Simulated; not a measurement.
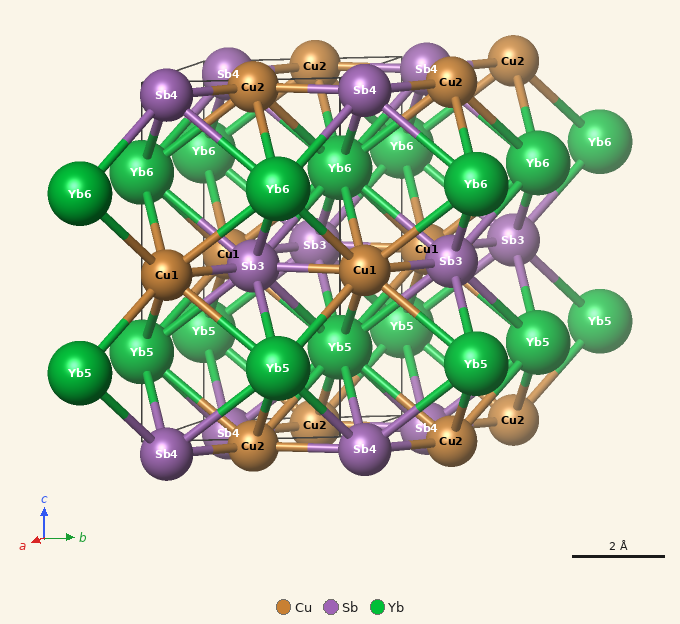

The structure (ball-and-stick view of the cell of the calculation, repeated 2 × 2 × 1, seen slightly off an axis; atoms are numbered from 1 in the order of the input). An atom can appear more than once, as a periodic image. Near neighbours in the periodic cell (some may lie outside the picture): Cu has 3 Sb at 2.56 Å and 6 Yb at 3.22 to 3.23 Å; Sb has 3 Cu at 2.56 Å and 6 Yb at 3.23 Å; Yb has 6 Cu at 3.22 to 3.23 Å and 6 Sb at 3.23 Å.

# Single-point calculation of YbCuSb

The run: single-point calculation of YbCuSb (P6₃mc, 6 atoms in the cell). Method and program: DFT, r2SCAN, plane waves, PAW, no spin polarisation.

The structure derives from a Materials Project entry. Figures and captions count atoms from 1; the log counts them from 0 in places.

### Input file
```yaml
crystal:
  lattice:
    - [4.4258266939, -2.8e-09, 0.0]
    - [-2.2129133445, 3.8328783511, 0.0]
    - [0.0, 0.0, 7.884868323]
  atoms:
    - { symbol: Cu, position: [0.6666666667, 0.3333333333, 0.4989506706] }
    - { symbol: Cu, position: [0.3333333333, 0.6666666667, 0.9989506706] }
    - { symbol: Sb, position: [0.3333333333, 0.6666666667, 0.5001548996] }
    - { symbol: Sb, position: [0.6666666667, 0.3333333333, 0.0001548996] }
    - { symbol: Yb, position: [0.0, 0.0, 0.2498944298] }
    - { symbol: Yb, position: [0.0, 0.0, 0.7498944298] }
basis:
  ecutrho_ratio: 4
kpoints:
  mp_grid: { grid: [9, 9, 4] }
hamiltonian:
  xc: r2scan
scf:
  occupations: { method: gaussian, width: 0.05 }
  lower_state_search: "off"
output:
  forces: true
  eigenvalues: true
  stress: true
accuracy: low
```

Hardware: 8 threads of Arm Neoverse V1, 24 GiB of memory available, shared host.

Run as:
```bash
dft run input.yaml --threads 8 --pin off --max-ram 14336MiB --backend cpu --events-out ev --progress --plain --runs-dir out
```

### The program's output
```
settings of this run that can trade accuracy for cost: accuracy: low. Do not mix this run's numbers with those of runs without the same settings; the input reference describes each key
Engine: dft, aarch64-unknown-linux-gnu
Pseudopotentials: kind: paw
Pseudopotential: Cu, paw, valence charge 19, recommended cutoff 500 eV (meta_gga), Cu.paw
Pseudopotential: Sb, paw, valence charge 15, recommended cutoff 500 eV (meta_gga), Sb.paw
Pseudopotential: Yb, paw, valence charge 24, recommended cutoff 500 eV (meta_gga), Yb.paw
Functional definition: r2SCAN
  parameter k0 = 0.174
  parameter k1 = 0.065
  parameter a1 = 4.9479
  exchange = r2scan_x(k0 = k0, k1 = k1, a1 = a1)
  correlation = r2scan_c
Crystal: 6 atoms, lattice volume = 133.756 Å³
Basis set: ecut = 500 eV, 3341 PW (Γ), exchange–correlation on 108×108×180 points (27 copies of the dense FFT grid, shifted against one another)
Bands: 70, of which v1, the nominal top of the filled ones, is band 58 counted from 1 (57 counted from 0)
Symmetry: 12 space group operations
Space group: P63mc (ITA 186), of the structure as read, at distance tolerance 5.1e-5 Å
k-points: 36 of 324 (time reversal used)
Non-local potential: Cu, projectors of the file, l = 0: 3, l = 1: 2, l = 2: 3, l = 3: 1
Non-local potential: Sb, projectors of the file, l = 0: 2, l = 1: 2, l = 2: 2, l = 3: 2
Non-local potential: Yb, projectors of the file, l = 0: 3, l = 1: 2, l = 2: 2, l = 3: 3
PAW form: soft (Blöchl's): semilocal exchange-correlation on the pseudo side does not see the compensation charge
PAW frozen core: Cu, regenerated for the run's functional (the file was generated under x = pbe(κ = 0.804, μ = 0.2195149727645171), c = pbe(β = 0.06672455060314922))
PAW frozen core: Sb, regenerated for the run's functional (the file was generated under x = pbe(κ = 0.804, μ = 0.2195149727645171), c = pbe(β = 0.06672455060314922))
PAW frozen core: Yb, regenerated for the run's functional (the file was generated under x = pbe(κ = 0.804, μ = 0.2195149727645171), c = pbe(β = 0.06672455060314922))
PAW one-centre angular grid: Cu, 590 points (default); XC on 160 Gauss nodes
PAW one-centre angular grid: Sb, 590 points (default); XC on 160 Gauss nodes
PAW one-centre angular grid: Yb, 2702 points (default); XC on 160 Gauss nodes
Initial density: superposition of atomic densities (neutral atoms: chi_scale 0, normalization atom), corrected by the library's trained network
Initial wavefunctions: pseudopotential atomic-orbital guess
Functional: x = r2scan, c = r2scan; τ floored in thin density (d = 2e-4 eV/Å³)
SCF iter   1: F=-53875.015575 eV  HF=-53877.321533 eV  |F-HF|=2.31e0  |Δ(HF+E_count)|=         —  Δρ=3.87e-2  dr2=1.54e0  dr2_τ=1.30e-2  ethr=1.77e-3  ⟨swp⟩=5.1  Hψ=10870  notcnv=0  defer=12
preconditioner: auto → Resta (q_TF=auto, 2.664 Å⁻¹)  ε∞=5.5  [insulator: Δε(μ)=0.152 eV  Ē_g=14.901 eV  σ=0.050 eV  W_gap=0.97  n_scr=36 (ndim 8)  ℏωp=31.5 eV  f_vac=0.000  D(μ)=0.11/eV (n_scr^D=0)  ε∞_Penn≈5.5]
SCF iter   2: F=-53780.095701 eV  HF=-53880.461818 eV  |F-HF|=1.00e2  |Δ(HF+E_count)|=    3.14e0  Δρ=2.40e-1  dr2=6.97e1  dr2_τ=4.70e-2  ethr=1.32e-3  ⟨swp⟩=5.0  Hψ=6348  notcnv=0  defer=192  recentre
preconditioner: auto → Kerker (q_TF=auto, 2.664 Å⁻¹)  [metal: Δε(μ)=0.003 eV  Ē_g=14.305 eV  σ=0.050 eV  W_gap=0.03  n_scr=36 (ndim 8)  ℏωp=31.5 eV  f_vac=0.000  D(μ)=66.45/eV (n_scr^D=1942)]
SCF iter   3: F=-53875.725146 eV  HF=-53877.279323 eV  |F-HF|=1.55e0  |Δ(HF+E_count)|=    3.18e0  Δρ=3.01e-2  dr2=1.01e0  dr2_τ=8.87e-3  ethr=1.32e-3  ⟨swp⟩=4.1  Hψ=6294  notcnv=0  defer=162
SCF iter   4: F=-53876.594130 eV  HF=-53877.118527 eV  |F-HF|=5.24e-1  |Δ(HF+E_count)|=   1.61e-1  Δρ=1.90e-2  dr2=4.25e-1  dr2_τ=6.09e-4  ethr=8.71e-4  ⟨swp⟩=2.6  Hψ=4482  notcnv=0  defer=158
automatic band count: iteration 4 solves 69 bands in place of 70: the levels show a gap, and the empty bands left out lie too high to hold charge; the band table lists the bands solved (type scf.n_extra_bands for more)
SCF iter   5: F=-53876.945374 eV  HF=-53877.068666 eV  |F-HF|=1.23e-1  |Δ(HF+E_count)|=   4.99e-2  Δρ=9.20e-3  dr2=1.04e-1  dr2_τ=9.36e-5  ethr=3.66e-4  ⟨swp⟩=3.0  Hψ=3181  notcnv=0  defer=122
automatic band count: iteration 5 solves 68 bands in place of 69: the levels show a gap, and the empty bands left out lie too high to hold charge; the band table lists the bands solved (type scf.n_extra_bands for more)
SCF iter   6: F=-53877.041075 eV  HF=-53877.058722 eV  |F-HF|=1.76e-2  |Δ(HF+E_count)|=   9.94e-3  Δρ=3.08e-3  dr2=1.20e-2  dr2_τ=3.80e-5  ethr=9.00e-5  ⟨swp⟩=5.1  Hψ=5824  notcnv=0  defer=146
automatic band count: iteration 6 solves 70 bands in place of 68: the levels no longer show a gap clear of their residuals, so the SCF keeps every band
SCF iter   7: F=-53876.993009 eV  HF=-53877.063364 eV  |F-HF|=7.04e-2  |Δ(HF+E_count)|=   4.64e-3  Δρ=5.75e-3  dr2=4.11e-2  dr2_τ=2.20e-5  ethr=1.04e-5  ⟨swp⟩=2.0  Hψ=5330  notcnv=0  defer=186  recentre
SCF iter   8: F=-53877.053304 eV  HF=-53877.058781 eV  |F-HF|=5.48e-3  |Δ(HF+E_count)|=   4.58e-3  Δρ=1.70e-3  dr2=3.72e-3  dr2_τ=6.56e-6  ethr=1.04e-5  ⟨swp⟩=2.0  Hψ=3082  notcnv=0  defer=186
SCF iter   9: F=-53877.056530 eV  HF=-53877.058513 eV  |F-HF|=1.98e-3  |Δ(HF+E_count)|=   2.68e-4  Δρ=1.09e-3  dr2=1.57e-3  dr2_τ=2.80e-6  ethr=3.21e-6  ⟨swp⟩=1.4  Hψ=2504  notcnv=0  defer=186
SCF iter  10: F=-53877.057909 eV  HF=-53877.058382 eV  |F-HF|=4.73e-4  |Δ(HF+E_count)|=   1.31e-4  Δρ=5.38e-4  dr2=3.78e-4  dr2_τ=5.98e-7  ethr=1.36e-6  ⟨swp⟩=1.3  Hψ=2497  notcnv=0  defer=186
SCF iter  11: F=-53877.058346 eV  HF=-53877.058350 eV  |F-HF|=3.75e-6  |Δ(HF+E_count)|=   3.25e-5  Δρ=9.34e-5  dr2=1.02e-5  dr2_τ=1.42e-8  ethr=3.26e-7  ⟨swp⟩=2.0  Hψ=3587  notcnv=0  defer=186
SCF iter  12: F=-53877.058297 eV  HF=-53877.058305 eV  |F-HF|=7.39e-6  |Δ(HF+E_count)|=   4.49e-5  Δρ=9.33e-5  dr2=7.68e-6  dr2_τ=3.63e-8  ethr=8.79e-9  ⟨swp⟩=2.0  Hψ=4321  notcnv=0  defer=186
SCF iter  13: F=-53877.058303 eV  HF=-53877.058304 eV  |F-HF|=2.68e-7  |Δ(HF+E_count)|=   1.15e-6  Δρ=2.72e-5  dr2=7.32e-7  dr2_τ=1.33e-8  ethr=6.62e-9  ⟨swp⟩=2.0  Hψ=2835  notcnv=0  defer=186
SCF iter  14: F=-53877.058303 eV  HF=-53877.058304 eV  |F-HF|=3.24e-7  |Δ(HF+E_count)|=   3.94e-8  Δρ=9.45e-6  dr2=1.28e-7  dr2_τ=1.62e-9  ethr=6.31e-10  ⟨swp⟩=2.0  Hψ=4035  notcnv=0  defer=186
SCF iter  15: F=-53877.058303 eV  HF=-53877.058304 eV  |F-HF|=1.97e-8  |Δ(HF+E_count)|=   2.96e-8  Δρ=3.65e-6  dr2=1.71e-8  dr2_τ=5.57e-11  ethr=8.62e-11  ⟨swp⟩=11.4  Hψ=13999  notcnv=0
SCF 1 converged in 15 iterations: F = -53877.058303 eV  dr2 = 1.71e-8
  greatest PAW one-centre occupation: 1.000 electrons in one spin orbital (limit 2), on the Cu atom at site 1 (counted from 0), in its partial waves of l = 0
```

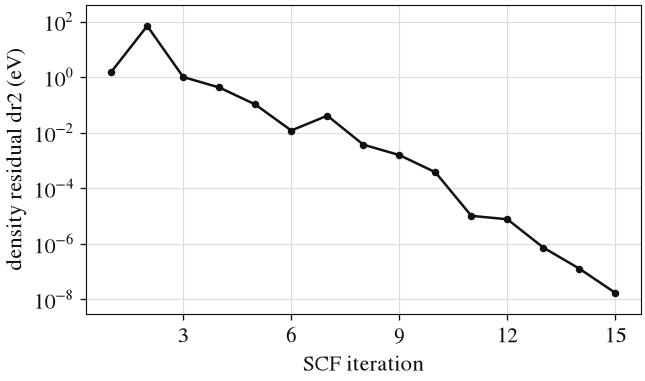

Convergence of the self-consistent field: density residual dr2 against the SCF iteration. The residual falls unevenly and jumps up by a factor of two or more 2 times on the way down.

```
SCF converged after 15 iterations
Free energy (F): -53877.058303 eV
Harris-Foulkes:  -53877.058304 eV  (|F-HF|=1.97e-8)
Internal energy: -53877.056015 eV  (E = F + TS)
E sigma→0 (E₀):  -53877.057159 eV
Entropy (-TS):   -0.002288 eV (-0.381 meV/atom)
Fermi energy:    13.700951 eV
--- Per-component energies (eV) ---
  E_band       = -1023.106075
  E_kinetic    = 1729.455020
  E_local      = -24271.145013  (includes V_loc(G=0)·N_el)
  E_nonlocal   = 2620.787107
  E_hartree    = 10766.748114
  E_xc         = -745.379911
  E_vxc        = -915.063098  (∫ρ·V_xc dr)
  E_paw        = -27300.783576  (= ΣΔE_a)
  E_vpaw       = -1780.580327  (= ΣTr[D̂ρ^β])
  E_aug_tail   = 0.000297  (compensation charges beyond the density's cutoff)
  E_vtau       = 59.937354  (kinetic-family band-sum trace: ∫τ·v_τ [+ j·A + Jᵃ·Aᵃ] dr)
  E_ewald      = -16678.846323
  E_core_change = 2.108271  (= ΣΔE_core)
  E_smearing   = -0.002288  (= −TS)
  E_closure    = -0.000000  (closes the sum)
  Σ components = -53877.058303   (vs F -53877.058303, Δ=0.00e0)
--- Forces (eV/Å), atoms counted from 1 ---
  atom   1  Cu     0.00000000     0.00000000     0.00059569
  atom   2  Cu     0.00000000    -0.00000000     0.00059569
  atom   3  Sb     0.00000000    -0.00000000    -0.00045193
  atom   4  Sb    -0.00000000     0.00000000    -0.00045193
  atom   5  Yb    -0.00000000     0.00000000    -0.00014456
  atom   6  Yb     0.00000000    -0.00000000    -0.00014456
  max |Σ_I F_I| component: 1.60e-6 eV/Å
--- Stress (GPa, compression-positive) ---
       -0.001761       0.000000       0.000000
        0.000000      -0.001761       0.000000
        0.000000      -0.000000       0.003342
  P = ⅓ Tr σ = -0.0001 GPa (-0.001 kbar)
--- Band table (eV; the first three rows and the last of 36) ---
  k-point 0: bands = ["-103.3259", "-103.3259", "-59.1904", "-59.1904", "-59.1904", "-59.1904", "-59.0964", "-59.0964", "-39.4588", "-39.4563", "-16.0376", "-16.0376", "-16.0360", "-16.0360", "-16.0010", "-16.0010", "-16.0006", "-16.0006", "-15.9915", "-15.9910", "-11.3621", "-11.2426", "-11.2327", "-11.2327", "-11.2198", "-11.2198", "1.9625", "2.9722", "8.2526", "9.0369", "9.0369", "9.2821", "9.2821", "10.0419", "10.0961", "10.0961", "10.2476", "10.2476", "10.4616", "12.3414", "12.4966", "12.4966", "13.0451", "13.0451", "13.2839", "13.3908", "13.3908", "13.4102", "13.4250", "13.4418", "13.4418", "13.4558", "13.4558", "13.4661", "13.4675", "13.7502", "14.2244", "14.2244", "14.5377", "14.9185", "15.0382", "15.0382", "15.3153", "16.2269", "16.2269", "17.4963", "17.4963", "18.1837", "18.1838", "18.4568"]
  k-point 1: bands = ["-103.3259", "-103.3259", "-59.1904", "-59.1904", "-59.1904", "-59.1904", "-59.0964", "-59.0964", "-39.4585", "-39.4567", "-16.0374", "-16.0374", "-16.0363", "-16.0363", "-16.0009", "-16.0009", "-16.0006", "-16.0006", "-15.9915", "-15.9911", "-11.3449", "-11.2604", "-11.2308", "-11.2308", "-11.2217", "-11.2217", "2.0843", "2.7888", "8.6162", "9.0724", "9.0724", "9.2457", "9.2457", "9.9161", "10.1164", "10.1164", "10.2228", "10.2228", "10.5452", "11.7237", "12.5926", "12.5926", "12.9937", "12.9937", "13.3016", "13.3975", "13.3975", "13.4102", "13.4160", "13.4410", "13.4410", "13.4663", "13.4673", "13.4748", "13.4748", "13.5202", "13.9441", "13.9441", "14.8054", "14.9518", "15.2247", "15.2247", "16.0517", "16.5817", "16.5817", "16.8543", "16.8543", "18.1141", "18.2468", "19.2762"]
  k-point 2: bands = ["-103.3259", "-103.3259", "-59.1904", "-59.1904", "-59.1904", "-59.1904", "-59.0964", "-59.0964", "-39.4576", "-39.4576", "-16.0368", "-16.0368", "-16.0368", "-16.0368", "-16.0007", "-16.0007", "-16.0007", "-16.0007", "-15.9913", "-15.9913", "-11.3029", "-11.3029", "-11.2263", "-11.2263", "-11.2263", "-11.2263", "2.4074", "2.4074", "9.1587", "9.1587", "9.1587", "9.1587", "9.3979", "9.3979", "10.1674", "10.1674", "10.1674", "10.1674", "10.8885", "10.8885", "12.8164", "12.8164", "12.8164", "12.8164", "13.3526", "13.3526", "13.4167", "13.4167", "13.4167", "13.4167", "13.4359", "13.4359", "13.4668", "13.4668", "13.6095", "13.6095", "13.6095", "13.6095", "14.9748", "14.9748", "15.7655", "15.7655", "15.7655", "15.7655", "17.0780", "17.0780", "18.0087", "18.0087", "18.0087", "18.0087"]
  k-point 35: bands = ["-103.3259", "-103.3259", "-59.1904", "-59.1904", "-59.1904", "-59.1904", "-59.0964", "-59.0964", "-39.4567", "-39.4567", "-16.0361", "-16.0361", "-16.0349", "-16.0349", "-16.0029", "-16.0029", "-16.0019", "-16.0019", "-15.9874", "-15.9874", "-11.2842", "-11.2842", "-11.2648", "-11.2648", "-11.2620", "-11.2620", "3.5639", "3.5639", "7.9882", "7.9882", "9.1204", "9.1204", "9.5799", "9.5799", "9.9844", "9.9844", "10.2105", "10.2105", "10.3062", "10.3062", "10.3291", "10.3291", "12.1430", "12.1430", "13.3801", "13.3801", "13.4183", "13.4183", "13.4211", "13.4211", "13.4257", "13.4257", "13.4351", "13.4351", "13.4755", "13.4755", "13.4921", "13.4921", "14.1618", "14.1618", "17.0010", "17.0010", "17.6419", "17.6419", "18.4407", "18.4407", "18.6305", "18.6305", "18.8685", "18.8686"]
settings of this run that can trade accuracy for cost: accuracy: low. Do not mix this run's numbers with those of runs without the same settings; the input reference describes each key
```

### Key numbers

```json
{"quantity": "outcome", "value": "converged"}
{"quantity": "space group (tolerance 0.01 Å)", "value": "P6₃mc (186)"}
{"quantity": "electrons treated", "value": "116"}
{"quantity": "free energy", "value": "−53877.0583 eV"}
{"quantity": "Fermi energy", "value": "13.701 eV"}
{"quantity": "gap on the k-point mesh", "value": "none (metallic)"}
{"quantity": "pressure", "value": "0.00 GPa"}
{"quantity": "largest force (length of the vector)", "value": "0.001 eV/Å"}
{"quantity": "wall time", "value": "17 s (CPU time 2.1 min)"}
{"quantity": "peak memory", "value": "1 GiB"}
```

### Remarks

Settings chosen away from the usual ones: basis.ecutrho_ratio set to 4; accuracy set to low; scf.lower_state_search set to off; basis.ecutwfc removed. These settings are looser than, or depart from, a standard set-up, so the numbers are not reference values for this system. The input asks for low accuracy.
